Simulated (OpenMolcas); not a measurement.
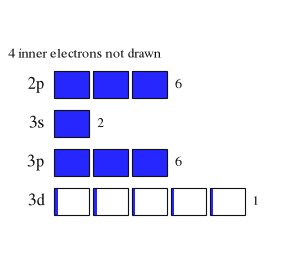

*The outer shells of the leading configuration of the lowest level: a box for each of the 2l + 1 orbitals, shaded by the share of the shell that is filled, with the electron count at the right.*

Multiconfigurational calculation for Ti³⁺

- system: Ti³⁺, among 6 point charges of −2 e at 2.2 Å, octahedron (Oh), whose field is part of the energies.
- method: state-averaged CASSCF, active space 1 electron in the shell 3d, basis ANO-RCC-VDZP, DKH2 scalar Hamiltonian, spin-orbit coupling by RASSI with atomic mean-field integrals (OpenMolcas)

### Input file
```
&GATEWAY
Coord
1

Ti 0.0 0.0 0.0
Basis=ANO-RCC-VDZP
Group=XYZ
NoMove
AngMom=0.0 0.0 0.0
AMFI
XField
3 Angstrom 0
2.200000 0.000000 0.000000 -2.000000
0.000000 2.200000 0.000000 -2.000000
0.000000 0.000000 2.200000 -2.000000
&SEWARD
&RASSCF
FileOrb=start.orb
Symmetry=1
Spin=2
nActEl=1 0 0
Inactive=3 6
Ras2=5 0
CIRoot=5 5 1
SDav=5
CIMx=300
Iter=120 100
PrWF=0.3
OrbListing=Nothing
MaxOrb=0
>>> COPY $Project.JobIph JOB001
&RASSI
NrOfJobIphs=1 5
1 2 3 4 5
IphNames
JOB001
EJob
SpinOrbit
DIPRint=1.0
SOCoupling=1000.0
Subsets=2
Property=9
'ANGMOM' 1 'ANGMOM' 2 'ANGMOM' 3 'MLTPL  1' 1 'MLTPL  1' 2 'MLTPL  1' 3
'AMFI' 1 'AMFI' 2 'AMFI' 3
SOProperty=3
'ANGMOM' 1 'ANGMOM' 2 'ANGMOM' 3
```

The file start.orb holds starting orbitals from an earlier step. A driver script formed the levels outside the program, from RASSI's spin-orbit matrix and the active-space energies, averaged over the components of each term or state.

Hardware: 1 thread of Arm Neoverse V1, 24 GiB of memory available, shared host.

Command:
```bash
OMP_NUM_THREADS=1 MOLCAS_MEM=1689 MOLCAS_PROJECT=a pymolcas a.inp > a.log  # once for each step of the input, in one work folder
```

### The program's output (extracts)
```
--- SEWARD ---
Basis set label: TI.ANO-RCC...5S4P2D1F.

      Electronic valence basis set:
      ------------------
      Associated Effective Charge  22.000000 au
      Associated Actual Charge     22.000000 au
      Nuclear Model: Point charge

      Shell  nPrim  nBasis  Cartesian Spherical Contaminant
         s      21       5        X
         p      15       4        X
         d      10       2                 X
         f       6       1                 X
                  Relativistic Douglas-Kroll-Hess integrals:
                    - DKH order of Hamiltonian: 2
                    - DKH order of Properties : 0
                  Atomic mean-field integrals
--- RASSCF ---
Wave function specifications:
      -----------------------------

      Number of closed shell electrons          18
      Number of electrons in active shells       1
      Max number of holes in RAS1 space          0
      Max nr of electrons in RAS3 space          0
      Number of inactive orbitals                9
      Number of active orbitals                  5
      Number of secondary orbitals              20
      Spin quantum number                      0.5
      State symmetry                             1
Orbital specifications:
      -----------------------

      Symmetry species                           1   2
                                                ag  au
      Frozen orbitals                            0   0
      Inactive orbitals                          3   6
      Active orbitals                            5   0
      RAS1 orbitals                              0   0
      RAS2 orbitals                              5   0
      RAS3 orbitals                              0   0
      Secondary orbitals                         7  13
      Deleted orbitals                           0   0
      Number of basis functions                 15  19
      Number of CSFs                             5
      Number of root(s) required                 5
      Iter CI   SX   CI       RASSCF       Energy    max ROT     max BLB   max BLB  Level Ln srch  Step   QN
          iter iter root      energy       change     param      element    value   shift minimum  type update
 Nr of preliminary CI iterations:   1
        1   1    5    0  -859.66199989    0.00E+00  -2.07E-01*   4  10 2 -2.33E-01*  0.37   0.00    SX    NO
        2   1    5    0  -859.73906308   -7.71E-02* -2.59E-02    6  12 2  5.06E-02*  0.48   0.00    SX    NO
        3   1    5    0  -859.74093766   -1.87E-03* -8.62E-03    6  12 2  6.61E-03*  0.48   0.00    SX    NO
        4   1    4    0  -859.74106050   -1.23E-04*  2.34E-03    6  12 2  2.36E-03*  0.48   0.00    SX    NO
        5   1    4    0  -859.74107025   -9.75E-06* -9.34E-04    5  11 2  6.13E-04*  0.48   1.40    LS   YES
        6   1    4    0  -859.74107112   -8.71E-07* -1.12E-04    6  12 2 -8.55E-05   0.48   1.00    QN   YES
        7   1    3    0  -859.74107114   -1.92E-08* -2.68E-05    5   8 2 -2.96E-05   0.48   1.27    QN   YES
        8   1    3    0  -859.74107114   -1.25E-09   1.50E-06    4   7 2 -1.49E-06   0.48   1.01    QN   YES
      Convergence after  8 iterations
        9   1    3    0  -859.74107114   -3.41E-12   1.50E-06    4   7 2 -3.36E-07   0.48   1.01    QN   YES
      Natural orbitals and occupation numbers for root  1
      sym 1:   1.000000   0.000000   0.000000   0.000000  -0.000000
      Natural orbitals and occupation numbers for root  2
      sym 1:   1.000000  -0.000000   0.000000  -0.000000   0.000000
      Natural orbitals and occupation numbers for root  3
      sym 1:   0.000000   0.000000   0.000000   1.000000   0.000000
::    RASSCF root number  1 Total energy:   -859.74979421
::    RASSCF root number  2 Total energy:   -859.74979421
::    RASSCF root number  3 Total energy:   -859.74979421
::    RASSCF root number  4 Total energy:   -859.72798654
::    RASSCF root number  5 Total energy:   -859.72798654
--- RASSI ---
SPIN-FREE ENERGIES:
  (Shifted by EMIN (a.u.) =       -859.7497942137)

 SF State       Relative EMIN(au)   Rel lowest level(eV)    D:o, cm**(-1)      L_eff

     1             0.0000000000        0.0000000000              0.0000         2.0
     2             0.0000000000        0.0000000000              0.0000         2.0
     3             0.0000000000        0.0000000000              0.0000         2.0
     4             0.0218076758        0.5934170902           4786.2316         2.0
     5             0.0218076758        0.5934170902           4786.2316         2.0
     Dipole printing threshold changed to   1.00000000E+00
Eigenvalues of complex Hamiltonian:
   -----------------------------------
  (Shifted by EMIN (a.u.) =       -859.7497942137)

 SO State       Relative EMIN(au)   Rel lowest level(eV)    D:o, cm**(-1)     J-value

     1            -0.0003668924        0.0000000000              0.0000         1.7
     2            -0.0003668924        0.0000000000              0.0000         1.6
     3            -0.0003668924        0.0000000000              0.0000         1.4
     4            -0.0003668924        0.0000000000              0.0000         1.3
     5             0.0006690255        0.0281887622            227.3577         2.0
     6             0.0006690255        0.0281887622            227.3577         2.0
     7             0.0218400555        0.6042818370           4873.8617         2.1
     8             0.0218400555        0.6042818370           4873.8617         2.1
     9             0.0218400555        0.6042818370           4873.8617         1.2
    10             0.0218400555        0.6042818370           4873.8617         1.2
Weights of the five most important spin-orbit-free states for each spin-orbit state.

 SO State  Total energy (au)           Spin-free states, spin, and weights
 -------------------------------------------------------------------------------------------------------
    1        -0.000367       3 0.5  0.6657    2 0.5  0.1666    1 0.5  0.1663    5 0.5  0.0011    4 0.5  0.0004
    2        -0.000367       2 0.5  0.5239    1 0.5  0.2530    3 0.5  0.2216    5 0.5  0.0009    4 0.5  0.0006
    3        -0.000367       3 0.5  0.4441    1 0.5  0.4123    2 0.5  0.1422    4 0.5  0.0009    5 0.5  0.0006
    4        -0.000367       1 0.5  0.4999    2 0.5  0.4987    4 0.5  0.0011    5 0.5  0.0004    3 0.5  0.0000
    5         0.000669       1 0.5  0.3333    3 0.5  0.3333    2 0.5  0.3333    4 0.5  0.0000    5 0.5  0.0000
    6         0.000669       2 0.5  0.3333    1 0.5  0.3333    3 0.5  0.3333    5 0.5  0.0000    4 0.5  0.0000
    7         0.021840       5 0.5  0.9985    3 0.5  0.0007    2 0.5  0.0007    1 0.5  0.0000    4 0.5  0.0000
    8         0.021840       5 0.5  0.9985    3 0.5  0.0007    2 0.5  0.0007    1 0.5  0.0000    4 0.5  0.0000
    9         0.021840       4 0.5  0.9985    1 0.5  0.0010    2 0.5  0.0002    3 0.5  0.0002    5 0.5  0.0000
   10         0.021840       4 0.5  0.9985    1 0.5  0.0010    2 0.5  0.0002    3 0.5  0.0002    5 0.5  0.0000
 -------------------------------------------------------------------------------------------------------
```

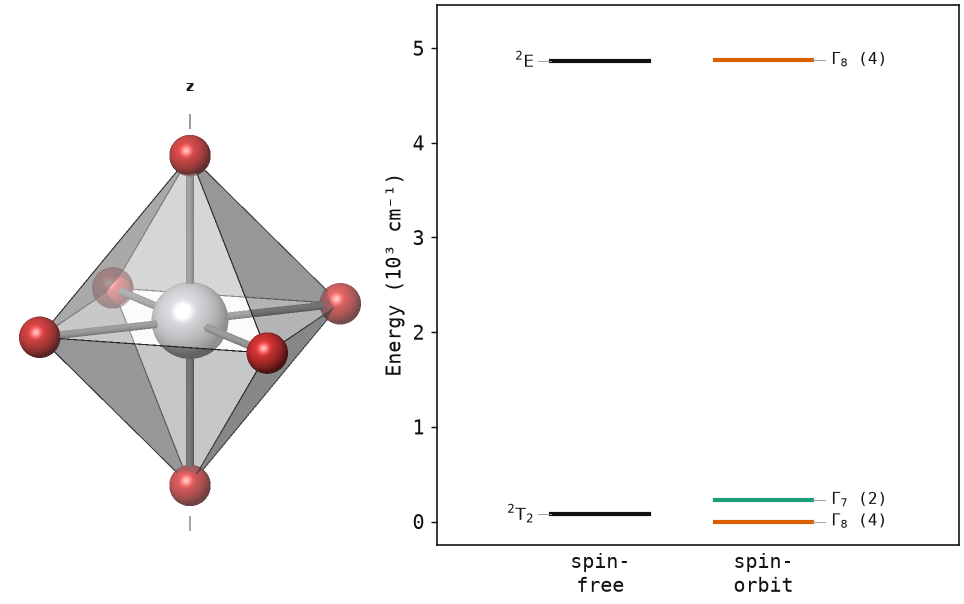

*Ti³⁺ (3d) among 6 point charges of −2 e at 2.2 Å, arranged as: octahedron (Oh), with its levels. Labels give the representation in O, Td, D4 or D3 as the site allows (double group for half-integer spin) where it could be assigned and, in brackets, the degeneracy; spin-free states, where drawn, share the zero of the spin-orbit levels.*

The ground level is Γ₈, 4-fold degenerate, 100 % from states of spin multiplicity 2. The next level lies at 227 cm⁻¹ (Γ₇). The lowest spin-free state is ²T₂, from the free-ion D term; of the same spin there follows at 4,790 cm⁻¹ (²E) above it. A ligand-field fit to the spin-free states gives |10Dq| = 4,790 cm⁻¹.

### Key numbers

| quantity | value |
| --- | --- |
| outcome | converged |
| energy of the lowest spin-free term | −859.74979 hartree |
| energy of the lowest spin-orbit level | −859.75016 hartree |
| largest spread among components of a term | 0.0 cm⁻¹ |
| wall time | 1.8 s |

### Remarks

Limits: point charges lack covalency, field too small at true ligand charges.
